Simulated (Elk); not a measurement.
# How all numerical settings together moves the magnetism of NaVSe2, part 2 of 2

One start of NaVSe2 is run at each rung of all numerical settings together.

Elk 11.2.3 (patched build); LDA (Perdew-Wang); all-electron APW+lo, Dirac cores, scalar-relativistic bands.

So far, largest spin moment in the muffin-tin sphere (μB): step 2 (rung 1 (rgkmax 5, mesh 4×4×4), start ferro +) 1.80; step 3 (rung 2 (rgkmax 6, mesh 4×4×4), start ferro +) 1.87.

## (4) Rung 3 (rgkmax 7, mesh 6×6×6), start ferro +

The input, elk.in:

```
tasks
  0

xctype
  3

rgkmax
  7.0

nempty
  10

swidth
  0.005

reducebf
  0.6

epsengy
  1e-05

maxscl
  100

lmaxi
  2

nrmtscf
  0.5

lmaxapw
  8

lmaxo
  6

gmaxvr
  12.0

spinpol
  .true.

sppath
  './'

avec
  3.55557126258 2.05281002567 12.79447547608
  -3.55557126258 2.05281002567 12.79447547608
  0.00000000000 -4.10562005116 12.79447547608

atoms
  3
  'Na.in'
  1
  0.5000000000 0.5000000000 0.5000000000   0.000000 0.000000 0.000000
  'V.in'
  1
  0.0000000000 0.0000000000 0.0000000000   0.000000 0.000000 -0.150000
  'Se.in'
  2
  0.2638869000 0.2638869000 0.2638869000   0.000000 0.000000 0.000000
  0.7361131000 0.7361131000 0.7361131000   0.000000 0.000000 0.000000

ngridk
  6 6 6
```

On the command line:

```
$ OMP_NUM_THREADS=2 elk
```

Numbers of over 12 decimals in the logs are rounded to 6 here.

The program printed:

```text
Warning(init1): few empty states an atom for a second variation :    10.00000000
 they are its basis, with spin, DFT+U, afieldc (12 by default), in Hartree-Fock and RDMFT; 30 and more for pressures

--- INFO.OUT ---
┌─────────────────────────┐
│ Elk code version 11.2.3 │
└─────────────────────────┘

All units are atomic (Hartree, Bohr, etc.)

┌─────────────────────────────────────────────────┐
│ Ground-state run starting from atomic densities │
└─────────────────────────────────────────────────┘

Lattice vectors :
[...]
total charge                :    102.0000000
 error                       :   0.9034431415E-03

Moments :
 interstitial                :   0.2179141259
 muffin-tins
  species : 1 (Na)
   atom 1                    :  -0.4762671665E-03
  species : 2 (V)
   atom 1                    :    1.884830260
  species : 3 (Se)
   atom 1                    :  -0.5641316611E-01
   atom 2                    :  -0.5641316611E-01
 total in muffin-tins        :    1.771527661
 total moment                :    1.989441787

┌──────────────────────────────┐
│ Self-consistent loop stopped │
└──────────────────────────────┘

Wrote STATE.OUT

[key lines of the parts left out:]
total energy                :     -5963.4135415245
```

Wall time 87 s (2 threads of Arm Neoverse V1, shared host); peak memory 0.12 GiB; 2.8 min of CPU time.

Numbers from this step:

```yaml
magnetization: 1.989 μB
final_state: ferromagnetic
largest_moment: 1.885 μB
```

The largest moment moves by +0.02 μB from rung 2, at 3.3 times its CPU time.

## (5) Rung 4 (rgkmax 8, mesh 8×8×8), start ferro +

elk.in: that of step 4 with these lines changed.

```diff
@@ -7,6 +7,6 @@
 rgkmax
-  7.0
+  8.0
 
 nempty
-  10
+  16
 
@@ -31,9 +31,9 @@
 lmaxapw
+  10
+
+lmaxo
   8
 
-lmaxo
-  6
-
 gmaxvr
-  12.0
+  16.0
 
@@ -64,2 +64,2 @@
 ngridk
-  6 6 6
+  8 8 8
```

On the command line:

```
$ OMP_NUM_THREADS=2 elk
```

The program printed:

```text
┌─────────────────────────┐
│ Elk code version 11.2.3 │
└─────────────────────────┘

All units are atomic (Hartree, Bohr, etc.)

┌─────────────────────────────────────────────────┐
│ Ground-state run starting from atomic densities │
└─────────────────────────────────────────────────┘

Lattice vectors :
   3.555571263       2.052810026       12.79447548
  -3.555571263       2.052810026       12.79447548
   0.000000000      -4.105620051       12.79447548

Species : 1 (Na)
 muffin-tin radius :    2.200000000
[...]
total charge                :    102.0000000
 error                       :   0.1895478065E-03

Moments :
 interstitial                :   0.2131967898
 muffin-tins
  species : 1 (Na)
   atom 1                    :  -0.5475174924E-03
  species : 2 (V)
   atom 1                    :    1.890163069
  species : 3 (Se)
   atom 1                    :  -0.5604613069E-01
   atom 2                    :  -0.5604613069E-01
 total in muffin-tins        :    1.777523290
 total moment                :    1.990720080

┌──────────────────────────────┐
│ Self-consistent loop stopped │
└──────────────────────────────┘

Wrote STATE.OUT

[key lines of the parts left out:]
total energy                :     -5963.4210981652
```

The job ended after 6.8 min (2 threads; peak memory 0.31 GiB).

This step gave:

- magnetization: 1.991 μB
- final state: ferromagnetic
- largest moment: 1.890 μB

The largest moment moves by +0.01 μB from rung 3, at 4.7 times its CPU time.

## (6) A faulty input

A slip in the input shows what the program catches and what it lets pass.

The input, elk.in:

```
tasks
  0

xctype
  3

rgkmax
  7.0

nempty
  14

swidth
  0.005

reducebf
  0.6

epsengy
  1e-05

maxscl
  75

lmaxi
  2

nrmtscf
  0.5

spinpol
  .true.

dft+u
  1 1
  9 2 0.15 0.03

sppath
  './'

avec
  3.55557126258 2.05281002567 12.79447547608
  -3.55557126258 2.05281002567 12.79447547608
  0.00000000000 -4.10562005116 12.79447547608

atoms
  3
  'Na.in'
  1
  0.5000000000 0.5000000000 0.5000000000   0.000000 0.000000 0.000000
  'V.in'
  1
  0.0000000000 0.0000000000 0.0000000000   0.000000 0.000000 -0.150000
  'Se.in'
  2
  0.2638869000 0.2638869000 0.2638869000   0.000000 0.000000 0.000000
  0.7361131000 0.7361131000 0.7361131000   0.000000 0.000000 0.000000

ngridk
  8 8 8
```

On the command line:

```
$ OMP_NUM_THREADS=2 elk
```

The program printed:

```text
┌─────────────────────────────────┐
│ Elk code version 11.2.3 started │
└─────────────────────────────────┘

Error(readinput): invalid species number in dft+u block : 9
```

Wall time 0.01 s (2 threads); peak memory 0.04 GiB.

The input was rejected at the start.

The program's message: “Error(readinput): invalid species number in dft+u block : 9”

The fault put into the input: a U on a species that isn't there.

The first number of the line is the species' place in the list of atoms.

## (7) The rungs together

Ladder, by row:

```tsv
rung	rgkmax	mesh	empty states an atom	state from the first start	moment, first (μB)	CPU time (s)
1	5	4x4x4	4	ferromagnetic	1.805	19.47
2	6	4x4x4	6	ferromagnetic	1.87	51.11
3	7	6x6x6	10	ferromagnetic	1.885	169.6
4	8	8x8x8	16	ferromagnetic	1.89	796.4
```

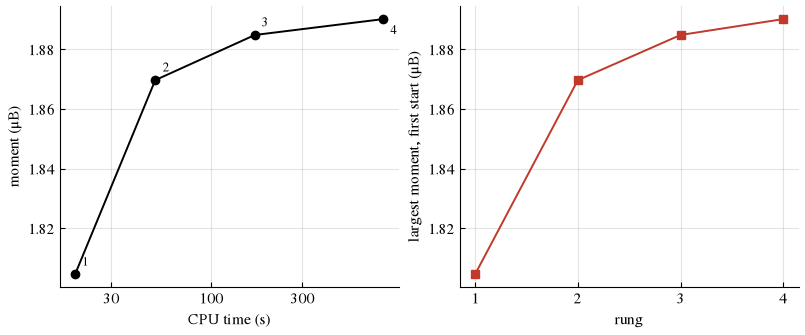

Result against cost, rungs numbered as in the table, and the moment by rung.

## (8) Summary of results

```json
{"range of the moment in the table, first start": "1.80 to 1.89 μB", "range of CPU time": "19 s to 13 min", "first rung from which all stay within 0.03 μB of the last": "2"}
```

What this shows: From rung 2 on the result stays within 0.020 μB of the last rung, inside the margin of 0.03 μB set for it, at 6.4 % of the last rung's cost. Only the parallel start was run, so no other order was compared.

[Logs and program files are shortened in this print: banners, set-up blocks, solver, clock and traceback lines can be left out without a mark of their own.]

[Logs are printed without paths, hosts, clocks, repeated set-up lines and the standing remarks that a program may print on its own settings, such as how far it seeks lower states.]

[Hosts, paths, dates, database ids (printed as entryN), source tags and the programs' standing remarks are cut or masked in the printed files.]

[Where a cell is said to come from a database of computed structures, the database is the Materials Project.]
